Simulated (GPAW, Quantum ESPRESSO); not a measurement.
# ZrCl (P-3m1): the Cl K absorption edge, part 4 of 4

Do two independent programs agree on the Cl K edge of ZrCl (P-3m1)? The same cell and functional are run with XSpectra and with GPAW.

Quantum ESPRESSO 7.5 and GPAW 26.7.0; core-hole supercells, plane-wave PAW LDA.

So far. Step 10 (The field without a hole (GPAW)): The mesh shows no gap, so the system is treated as a metal and the core electron is put at the Fermi level (neutral cell). Step 11 (Spectrum without a core hole, Cl atom 3 (GPAW)): Main maxima below 24 eV (height): 1.2 eV (0.88), 3.4 eV (1.83), 6.5 eV (1.27), 8.8 eV (1.53) and 19.6 eV (1.12). 

**13. Spectrum with XCH, Cl atom 3 (GPAW)**

Level of this step: X-ray absorption from dipole matrix elements to empty bands, plane-wave PAW LDA (GPAW).

The holes are 5.8 Å apart. The excited electron is kept in the cell, where it fills the lowest empty states and screens the hole. After the field has converged, empty bands are computed with the density fixed and the dipole matrix elements are summed.

xas.py reads:

```python
import numpy as np
from ase import Atoms
from ase.parallel import parprint, paropen
from gpaw import GPAW, PW, FermiDirac, Mixer, MixerDif, setup_paths
from gpaw.test import gen
setup_paths.insert(0, '.')
gen('Cl', name='fch1s', xcname='LDA', corehole=(1, 0, 1), write_xml=True)
from gpaw.mpi import world
world.barrier()

atoms = Atoms('Zr6Cl6',
    cell=[[5.02081657, 2.8987698, 0],
     [0, -5.7975396, 0],
     [0, 0, -9.5681473]],
    scaled_positions=[[0, 0.66666667, 0.63112519],
     [0.33333333, 0.33333333, 0.63112519],
     [0.66666667, 0, 0.63112519],
     [0.33333333, 0, 0.36887481],
     [0.66666667, 0.66666667, 0.36887481],
     [0, 0.33333333, 0.36887481],
     [0, 0.66666667, 0.1809483],
     [0.33333333, 0.33333333, 0.1809483],
     [0.66666667, 0, 0.1809483],
     [0.33333333, 0, 0.8190517],
     [0.66666667, 0.66666667, 0.8190517],
     [0, 0.33333333, 0.8190517]],
    pbc=True)
atoms.calc = calc = GPAW(legacy_gpaw=True, mode=PW(500), xc='LDA', setups={6: 'fch1s'},
    kpts={'size': (3, 3, 2), 'gamma': True}, occupations=FermiDirac(0.1),
    charge=-1, mixer=Mixer(0.1, 5, 50), maxiter=150,
    convergence={'density': 0.0001}, txt='scf.txt')
energy = atoms.get_potential_energy() + calc.get_reference_energy()
ef = calc.get_fermi_level()
out = dict(energy=energy, fermi=ef, forces=atoms.get_forces().tolist())
parprint(f'all-electron energy {energy:.4f} eV, Fermi level {ef:.4f} eV')
ev = np.array([[calc.get_eigenvalues(k, s) for k in range(len(calc.get_ibz_k_points()))] for s in range(calc.get_number_of_spins())])
out['homo'], out['lumo'], out['counts'] = ev[ev < ef].max(), ev[ev > ef].min(), sorted(set((ev < ef).sum((0, 2)).tolist()))
out['filled'] = (ev[:, 0] < ef).sum(1).tolist()

from ase.units import Ha
from gpaw.xas import dipole_matrix_elements
nb = int(calc.get_number_of_electrons() / 2) + 198
top, nb = nb, nb + 8 + nb // 12
nscf = calc.fixed_density(kpts={'size': (4, 4, 2), 'gamma': True}, nbands=nb,
    convergence={'bands': top, 'eigenstates': 1e-5}, maxiter=60, txt='nscf.txt')
cell = atoms.cell.array
ops = [cell.T @ U.T @ np.linalg.inv(cell.T) for U in nscf.wfs.kd.symmetry.op_scc]
E = np.arange(-6, 34, 0.1)
fwhm = np.interp(E, [4, 25], [0.9, 3.5])
Y, X, zero, highest = 0, 0, 1e9, 1e9
for spin in range(nscf.get_number_of_spins()):
    wfs = nscf.wfs
    A = dipole_matrix_elements(wfs.setups[6])
    eps = np.zeros((wfs.kd.nibzkpts, nb))
    d = np.zeros((3, A.shape[1], wfs.kd.nibzkpts, nb), complex)
    for kpt in wfs.kpt_u:
        if kpt.s == spin and 6 in kpt.P_ani:
            eps[kpt.k] = kpt.eps_n * Ha
            d[:, :, kpt.k] = (kpt.weight * wfs.nspins / 2) ** 0.5 * np.inner(A, kpt.P_ani[6])
    world.sum(eps)
    world.sum(d)
    T = np.einsum('amkn,bmkn->abkn', d, d.conj()).real
    T = sum(np.einsum('ai,ijkn,bj->abkn', R, T, R) for R in ops) / len(ops)
    empty = eps > ef
    zero, highest = min(zero, eps[empty].min()), min(highest, eps[:, top - 1].min())
    lines = [(eps, T, empty)] if spin == 0 else lines + [(eps, T, empty)]
for eps, T, empty in lines:
    f = np.einsum('aakn->akn', T).reshape(3, -1)
    x = eps.ravel() - zero
    w = np.interp(x, E, fwhm) / 2.35482
    g = np.exp(-0.5 * ((E[:, None] - x) / w) ** 2) / (w * (2 * np.pi) ** 0.5)
    Y = Y + (f * empty.ravel()) @ g.T
    X = X + (f * ~empty.ravel()) @ g.T
out.update(E=E.round(2).tolist(), xas=Y.tolist(), xes=X.tolist(), zero=zero, valid=highest - zero, nk=len(eps), nb=nb)
for i in range(0, len(E), 10):
    parprint(f'{E[i]:7.2f}', *(f'{v:10.3e}' for v in Y[:, i]))
import json
with paropen('out.json', 'w') as f:
    json.dump(out, f)
```

Started as:

```bash
OMP_NUM_THREADS=1 mpirun -n 4 gpaw python xas.py
```

Numbers of over 12 decimals in the logs are rounded to 6 here.

The program printed:

```text
Input parameters:
  charge: -1
  convergence: {density: 0.0001}
  kpts: {gamma: True,
         size: (3, 3, 2)}
  maxiter: 150
  mixer: {backend: pulay,
          beta: 0.1,
          method: separate,
          nmaxold: 5,
          weight: 50}
  mode: {ecut: 500.0,
         name: pw}
  occupations: {fixmagmom: False,
                name: fermi-dirac,
                width: 0.1}
  setups: {6: fch1s}

Initialize ...

[... PAW data sets ...]

Reference energy: -658998.085002  # eV

Spin-paired calculation

[... convergence settings ...]
Symmetries present (total): 2
  [... symmetry matrices ...]

18 k-points: 3 x 3 x 2 Monkhorst-Pack grid + [0.000000,0.000000,1/4]
8 k-points in the irreducible part of the Brillouin zone
       k-points in crystal coordinates                weights
   0:     0.00000000    0.00000000    0.00000000          1/18
   1:     0.00000000    0.00000000    0.50000000          1/18
   2:     0.33333333   -0.33333333    0.00000000          4/18
   3:     0.33333333   -0.33333333    0.50000000          4/18
   4:     0.33333333    0.00000000    0.00000000          2/18
   5:     0.33333333    0.00000000    0.50000000          2/18
   6:     0.33333333    0.33333333    0.00000000          2/18
   7:     0.33333333    0.33333333    0.50000000          2/18

Wave functions: Plane wave expansion
  Cutoff energy: 500.000 eV
  Number of coefficients (min, max): 7038, 7139
  Pulay-stress correction: 0.000000 eV/Ang^3 (de/decut=0.000000)
  Using FFTW library
  Wavefunction extrapolation:
    Improved wavefunction reuse through dual PAW basis

Occupation numbers: Fermi-Dirac:
  width: 0.1000  # eV

Eigensolver
   Davidson(niter=2)

Densities:
  Coarse grid: 30*30*50 grid
  Fine grid: 60*60*100 grid
  Total Charge: 0.000000

Density mixing:
  Method: separate
  Backend: pulay
  Linear mixing parameter: 0.1
  old densities: 5
  Width of damping distribution: 1.1
  Damping of long wavelength oscillations: 50

[... Hamiltonian set-up ...]
Number of atoms: 12
Number of atomic orbitals: 102
Number of bands in calculation: 73
Number of valence electrons: 115
Bands to converge: occupied

... initialized

Initializing position-dependent things.

Density initialized from atomic densities
Creating initial wave functions:
  73 bands from LCAO basis set

                   Cl
             Cl
              Zr
       Cl
        Zr       Zr
                   Zr
             Zr
              Cl
       Zr
        Cl       Cl

Atomic positions and initial magnetic moments

Positions:
   0 Zr     0.000000   -3.865026   -6.038699    ( 0.0000,  0.0000,  0.0000)
   1 Zr     1.673606   -0.966257   -6.038699    ( 0.0000,  0.0000,  0.0000)
   2 Zr     3.347211    1.932513   -6.038699    ( 0.0000,  0.0000,  0.0000)
   3 Zr     1.673606    0.966257   -3.529449    ( 0.0000,  0.0000,  0.0000)
   4 Zr     3.347211   -1.932513   -3.529449    ( 0.0000,  0.0000,  0.0000)
   5 Zr     0.000000   -1.932513   -3.529449    ( 0.0000,  0.0000,  0.0000)
   6 Cl     0.000000   -3.865026   -1.731340    ( 0.0000,  0.0000,  0.0000)
   7 Cl     1.673606   -0.966257   -1.731340    ( 0.0000,  0.0000,  0.0000)
   8 Cl     3.347211    1.932513   -1.731340    ( 0.0000,  0.0000,  0.0000)
   9 Cl     1.673606    0.966257   -7.836807    ( 0.0000,  0.0000,  0.0000)
  10 Cl     3.347211   -1.932513   -7.836807    ( 0.0000,  0.0000,  0.0000)
  11 Cl     0.000000   -1.932513   -7.836807    ( 0.0000,  0.0000,  0.0000)

Unit cell:
           periodic     x           y           z      points  spacing
  1. axis:    yes    5.020817    2.898770    0.000000    30     0.1674
  2. axis:    yes    0.000000   -5.797540    0.000000    30     0.1674
  3. axis:    yes    0.000000    0.000000   -9.568147    50     0.1914

  Lengths:   5.797540   5.797540   9.568147
  Angles:   90.000000  90.000000 120.000000

Effective grid spacing dv^(1/3) = 0.1836

iter:   1   -96.277331
iter:   2   -89.723989   -0.27  -1.10
iter:   3   -89.024341   -1.08  -1.33
iter:   4   -88.207094   -1.11  -1.43
iter:   5   -88.113648   -1.90  -1.68
iter:   6   -88.063239   -2.00  -1.76
iter:   7   -88.074539c  -2.33  -1.91
iter:   8   -88.037192c  -2.80  -2.06
iter:   9   -88.036878c  -2.79  -2.51
iter:  10   -88.031367c  -3.93  -2.69
iter:  11   -88.030055c  -3.24  -2.85
iter:  12   -88.029164c  -4.16  -3.04
iter:  13   -88.029087c  -5.30  -3.43
iter:  14   -88.029028c  -5.64  -3.52
iter:  15   -88.029058c  -6.22  -3.67
iter:  16   -88.029049c  -6.23  -3.85
iter:  17   -88.029035c  -6.37  -4.20c
iter:  18   -88.029039c  -7.32  -4.29c
iter:  19   -88.029045c  -7.00  -4.43c
iter:  20   -88.029040c  -7.80c -4.75c

Converged after 20 iterations.

Dipole moment: (-0.000000, -0.341154, 0.828501) |e|*Ang

Energy contributions relative to reference atoms: (reference = -658998.085002)

Kinetic:        +37.322371
Potential:      -46.819666
External:        +0.000000
XC:             -80.538680
Entropy (-ST):   -0.286155
Local:           +2.150011
SIC:             +0.000000
--------------------------
Free energy:    -88.172118
Extrapolated:   -88.029040

Showing only first 2 kpts
 Kpt  Band  Eigenvalues  Occupancy
  0    55      6.31681    1.99883
  0    56      7.48940    0.02714
  0    57      7.51807    0.02045
  0    58      7.51807    0.02044

  1    55      6.29435    1.99906
  1    56      7.50396    0.02351
  1    57      7.54453    0.01573
[...]
Fermi level: 7.06078

No gap
No difference between direct/indirect transitions

Forces in eV/Ang:
  0 Zr    0.00000   -0.00001   -0.22834
  1 Zr    0.00000   -0.00000   -0.18737
  2 Zr   -0.00000   -0.00000   -0.18737
  3 Zr    0.60930   -0.35179   -0.55912
  4 Zr   -0.60930   -0.35179   -0.55912
  5 Zr    0.00000    0.70357   -0.55911
  6 Cl    0.00000    0.00002    1.44152
  7 Cl   -0.00000    0.00000   -0.35685
  8 Cl    0.00000    0.00000   -0.35685
  9 Cl   -0.00525    0.00302    0.51875
 10 Cl    0.00525    0.00302    0.51875
 11 Cl    0.00000   -0.00605    0.51871
Scalar-relativistic atomic LDA calculation for Cl (Chlorine, Z=17)
Core hole in 1s state (1s occupation: 1.0)
450 radial gridpoints.
|------------------------------------------------|
|------------------------------------------------|
[... the atom generator's iteration count ...]

Energy contributions:
-------------------------
Kinetic:     +356.732518
XC:           -22.239746
Potential:   -690.338691
-------------------------
Total:       -355.845919

state      eigenvalue         ekin         rmax
-----------------------------------------------
1s^1.0 :  -107.726002   141.772241        0.059
2s^2.0 :   -10.972790    23.767707        0.349
2p^6.0 :    -8.968435    23.615349        0.282
3s^2.0 :    -1.303438     4.240034        1.185
3p^5.0 :    -0.820961     3.450540        1.257
-----------------------------------------------
(units: Bohr and Hartree)

Generating PAW setup
Kinetic energy of the core from tauc = 331.998599
Cutoffs:
rc(s)=1.500
rc(p)=1.500
rc(d)=1.500
rc(vbar)=1.350
rc(comp)=1.500
rc(nct)=1.500

Kinetic energy of the core states: 330.999752
Charge: 1.0
Core electrons: 9.0
Valence electrons: 7.0
Pseudo-core charge: 0.090694
Shape function alpha=4.444
Pseudo-electron charge 7.494753
state    eigenvalue         norm
--------------------------------
3s(2) :    -1.303438     1.198160
*s    :    -0.303438
3p(5) :    -0.820961     1.001548
*p    :     0.179039
*d    :     0.000000
--------------------------------

Diagonalizing with gridspacing h=0.050

state   all-electron     PAW
-------------------------------
3s:      -1.303438    -1.304343
3p:      -0.820961    -0.822054
*d:                   -0.151956
*f:                   -0.015229
-------------------------------
all-electron energy -659086.1140 eV, Fermi level 7.0608 eV
[...]
31.00  1.633e-06  1.633e-06  1.923e-06
  32.00  1.605e-06  1.605e-06  1.756e-06
  33.00  1.588e-06  1.588e-06  1.647e-06
```

The Cl K spectrum, Cl atom 3, excited-electron core hole (neutral cell) (energy from the lowest empty level; intensity scaled to a mean of 1 over the first 20 eV; polarised curves are means over the symmetry-equivalent atoms):

| E (eV) | isotropic | ε ⊥ c | ε ∥ c |
| --- | --- | --- | --- |
| -2.0 | 0.00 | 0.00 | 0.00 |
| -0.5 | 0.05 | 0.06 | 0.01 |
| 1.0 | 0.83 | 1.01 | 0.47 |
| 2.5 | 1.49 | 1.31 | 1.84 |
| 4.0 | 0.55 | 0.59 | 0.46 |
| 5.5 | 1.50 | 1.06 | 2.38 |
| 7.0 | 1.05 | 1.19 | 0.76 |
| 8.5 | 1.40 | 1.66 | 0.88 |
| 10.0 | 0.85 | 1.04 | 0.47 |
| 11.5 | 0.70 | 0.75 | 0.62 |
| 13.0 | 0.77 | 0.70 | 0.90 |
| 14.5 | 0.81 | 0.70 | 1.04 |
| 16.0 | 0.97 | 0.90 | 1.10 |
| 17.5 | 1.09 | 1.03 | 1.22 |
| 19.0 | 1.22 | 1.31 | 1.05 |
| 20.5 | 1.08 | 1.18 | 0.88 |
| 22.0 | 0.99 | 0.99 | 1.01 |
| 23.5 | 1.00 | 0.95 | 1.10 |
| 25.0 | 1.04 | 1.00 | 1.12 |
| 26.5 | 1.08 | 1.02 | 1.20 |
| 28.0 | 1.08 | 1.00 | 1.25 |
| 29.5 | 1.04 | 0.96 | 1.22 |
| 31.0 | 0.99 | 0.93 | 1.10 |

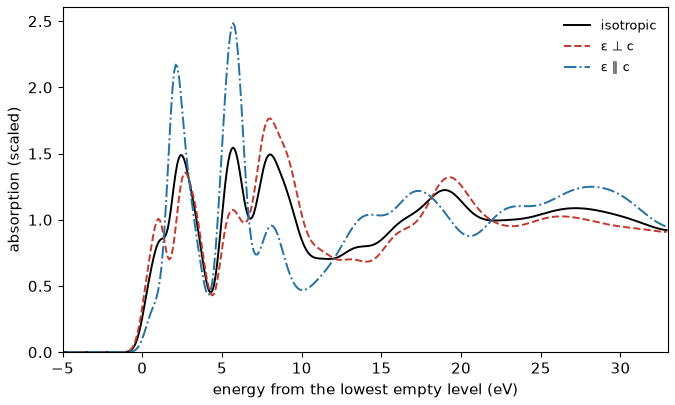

The Cl K edge, Cl atom 3, excited-electron core hole (neutral cell): main maxima at 2.4, 5.7 and 8.0 eV.

Main maxima below 24 eV (height): 2.4 eV (1.49), 5.7 eV (1.54), 8.0 eV (1.49) and 19.0 eV (1.22). 

The total-energy difference is 2826.24 eV. With the free-atom term of -17.80 eV for this edge, the photon energy is 2808.44 eV.

**14. The two programs side by side**

The line shapes differ (Lorentzian half width 0.4 eV up to 4 eV, rising linearly to 1.75 eV at 25 eV (not a setting of the program: the run's 0.4 eV curve was folded afterwards with a further Lorentzian above 4 eV), against Gaussian full width 0.9 eV up to 4 eV, rising linearly to 3.5 eV at 25 eV), so both get a further Gaussian of 1.5 eV full width before they are compared; the Lorentzian tails remain.

| E (eV) | XSpectra | GPAW |
| --- | --- | --- |
| -2.00 | 0.08 | 0.00 |
| -1.25 | 0.13 | 0.02 |
| -0.50 | 0.24 | 0.15 |
| 0.25 | 0.48 | 0.44 |
| 1.00 | 0.75 | 0.77 |
| 1.75 | 1.01 | 1.08 |
| 2.50 | 1.16 | 1.24 |
| 3.25 | 1.08 | 1.05 |
| 4.00 | 0.93 | 0.78 |
| 4.75 | 0.98 | 0.89 |
| 5.50 | 1.19 | 1.22 |
| 6.25 | 1.23 | 1.26 |
| 7.00 | 1.21 | 1.22 |
| 7.75 | 1.26 | 1.33 |
| 8.50 | 1.25 | 1.33 |
| 9.25 | 1.13 | 1.14 |
| 10.00 | 0.97 | 0.90 |
| 10.75 | 0.87 | 0.76 |
| 11.50 | 0.82 | 0.72 |
| 12.25 | 0.81 | 0.73 |
| 13.00 | 0.82 | 0.76 |
| 13.75 | 0.84 | 0.79 |
| 14.50 | 0.87 | 0.83 |
| 15.25 | 0.91 | 0.88 |
| 16.00 | 0.96 | 0.96 |
| 16.75 | 1.01 | 1.03 |
| 17.50 | 1.05 | 1.10 |
| 18.25 | 1.08 | 1.16 |
| 19.00 | 1.10 | 1.19 |
| 19.75 | 1.09 | 1.16 |
| 20.50 | 1.06 | 1.09 |
| 21.25 | 1.03 | 1.03 |
| 22.00 | 1.00 | 1.00 |
| 22.75 | 1.00 | 1.00 |
| 23.50 | 1.00 | 1.01 |
| 24.25 | 1.00 | 1.02 |
| 25.00 | 1.01 | 1.04 |
| 25.75 | 1.01 | 1.06 |
| 26.50 | 1.01 | 1.08 |
| 27.25 | 1.00 | 1.08 |
| 28.00 | 1.00 | 1.08 |
| 28.75 | 0.99 | 1.06 |
| 29.50 | 0.97 | 1.04 |
| 30.25 | 0.95 | 1.02 |
| 31.00 | 0.93 | 0.99 |
| 31.75 | 0.92 | 0.96 |

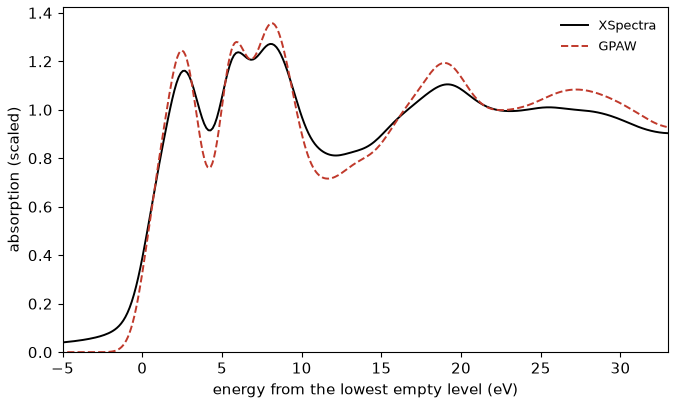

XSpectra and GPAW after a common extra broadening.

|  | XSpectra | GPAW |
| --- | --- | --- |
| k mesh of the spectrum | 6×6×3 | 4×4×2 |
| cutoff (eV) | 694 | 500 |
| highest intensity below 16 eV after the common broadening, eV (height) | 8.0 (1.27) | 8.1 (1.36) |
| zero, corrected photon energy (eV) | 2809.0 | 2808.4 |
| core time, hole field and spectrum | 29 min | – |

**15. With and without the hole**

XSpectra's curves. Both curves are counted from their own zero, so only the shift of weight within the empty states shows.

| E (eV) | no hole | XCH |
| --- | --- | --- |
| -2.0 | 0.05 | 0.05 |
| -1.0 | 0.08 | 0.09 |
| 0.0 | 0.24 | 0.32 |
| 1.0 | 0.70 | 0.77 |
| 2.0 | 0.71 | 1.09 |
| 3.0 | 1.39 | 1.14 |
| 4.0 | 1.31 | 0.70 |
| 5.0 | 0.66 | 0.94 |
| 6.0 | 1.00 | 1.43 |
| 7.0 | 1.24 | 1.07 |
| 8.0 | 1.10 | 1.48 |
| 9.0 | 1.49 | 1.30 |
| 10.0 | 1.45 | 0.87 |
| 11.0 | 1.13 | 0.83 |
| 12.0 | 0.96 | 0.72 |
| 13.0 | 0.88 | 0.84 |
| 14.0 | 0.80 | 0.78 |
| 15.0 | 0.72 | 0.85 |
| 16.0 | 0.82 | 0.99 |
| 17.0 | 0.96 | 1.04 |
| 18.0 | 1.01 | 1.13 |
| 19.0 | 1.09 | 1.33 |
| 20.0 | 1.18 | 1.21 |
| 21.0 | 1.18 | 1.04 |
| 22.0 | 0.96 | 1.02 |
| 23.0 | 1.00 | 1.04 |
| 24.0 | 1.07 | 1.01 |
| 25.0 | 0.96 | 1.25 |
| 26.0 | 1.23 | 1.12 |
| 27.0 | 1.05 | 1.04 |
| 28.0 | 1.07 | 1.17 |
| 29.0 | 1.12 | 1.02 |
| 30.0 | 1.04 | 1.10 |
| 31.0 | 1.09 | 0.92 |
| 32.0 | 0.92 | 0.96 |

With each curve scaled to its own mean, the area from −2 to 6 eV with the hole is 5.9 against 5.5, and the centre of weight from −1 to 20 eV moves by +0.1 eV (first and strongest maxima below 20 eV: 1.3 eV (0.80), 3.6 eV (1.55), 8.7 eV (1.60) and 10.2 eV (1.48) without the hole, 2.4 eV (1.28), 5.9 eV (1.49), 8.0 eV (1.48) and 19.2 eV (1.37) with it); the shape changes all the same, by 24 % r.m.s.

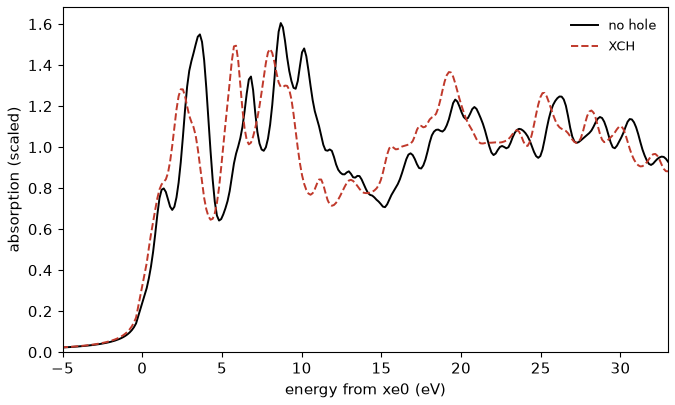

The Cl K edge with and without the core hole, each from its own zero; the highest intensity below 16 eV lies at 5.9 eV with the hole.

**16. What came out**

```
absorber and edge                                     : Cl K, atom 3 of the ground-state input (counted from 1)
surroundings                                          : 3 Zr at 2.64 Å (pyramidal, site symmetry 3m)
highest intensity below 16 eV (XSpectra, narrow line) : 5.9 eV above the zero, height 1.49
photon energy of the zero, with the added terms       : 2809.0 eV (raw 2826.8 eV; LDA puts this hole about 10 eV below PBE, itself good to a few eV)
```

In words: The two programs agree closely: 8 % r.m.s. remains over the first 14 eV after a relative shift of 0.0 eV, and their photon-energy zeros differ by 0.6 eV. In XSpectra the Cl K edge of atom 3, with 3 Zr at 2.64 Å (pyramidal, site symmetry 3m), has its highest intensity of the first 16 eV at 5.9 eV above the zero, near 2815 eV in photon energy (LDA puts this hole about 10 eV below PBE, itself good to a few eV), 1.5 times the mean level of the first 20 eV (Lorentzian half width 0.4 eV). In XSpectra: With each curve scaled to its own mean, the area from −2 to 6 eV with the hole is 5.9 against 5.5, and the centre of weight from −1 to 20 eV moves by +0.1 eV (first and strongest maxima below 20 eV: 1.3 eV (0.80), 3.6 eV (1.55), 8.7 eV (1.60) and 10.2 eV (1.48) without the hole, 2.4 eV (1.28), 5.9 eV (1.49), 8.0 eV (1.48) and 19.2 eV (1.37) with it); the shape changes all the same, by 24 % r.m.s. In GPAW: With each curve scaled to its own mean, the area from −2 to 6 eV with the hole is 6.0 against 5.6, and the centre of weight from −1 to 20 eV moves by +0.1 eV (first and strongest maxima below 20 eV: 1.2 eV (0.88), 3.4 eV (1.83), 6.5 eV (1.27) and 8.8 eV (1.53) without the hole, 2.4 eV (1.49), 5.7 eV (1.54) and 8.0 eV (1.49) with it); the shape changes all the same, by 29 % r.m.s. In XSpectra, at the Cl K edge of atom 3 polarisation matters most near 5.9 eV, where the curves differ by 1.3 on this scale. 3 further runs of this session are left out of this account as redundant. The unit cell's mesh shows no gap over 0.35 eV. That is right for a metallic compound; for a small-gap or correlated insulator it would be the fault of the functional or of the assumed magnetic order, and the hole would be screened too well. The holes are only 5.8 Å apart, so the shape is probably not converged with cell size; no larger cell was run here. Lifetime broadening is put in by hand, and intensities beyond about 20 eV depend on it and on the partial waves. The structure is a computed Materials Project entry and may be a hypothetical form.

[Banner, clock and machine lines of the logs are left out without a mark of their own.]

[Logs are printed without paths, hosts, clocks, repeated set-up lines and the standing remarks that a program may print on its own settings, such as how far it seeks lower states.]

[Hosts, paths, dates, database ids (printed as entryN), source tags and the programs' standing remarks are cut or masked in the printed files.]

[Lists of maxima count a maximum above −3 eV only where it reaches 4 % of the highest in the window and stands out from its surroundings by 2 % of it (1.5 % where it reaches 55 %); shoulders and weaker maxima are passed over, and of the rest the first, up to two pre-edge ones and the few strongest are named.]
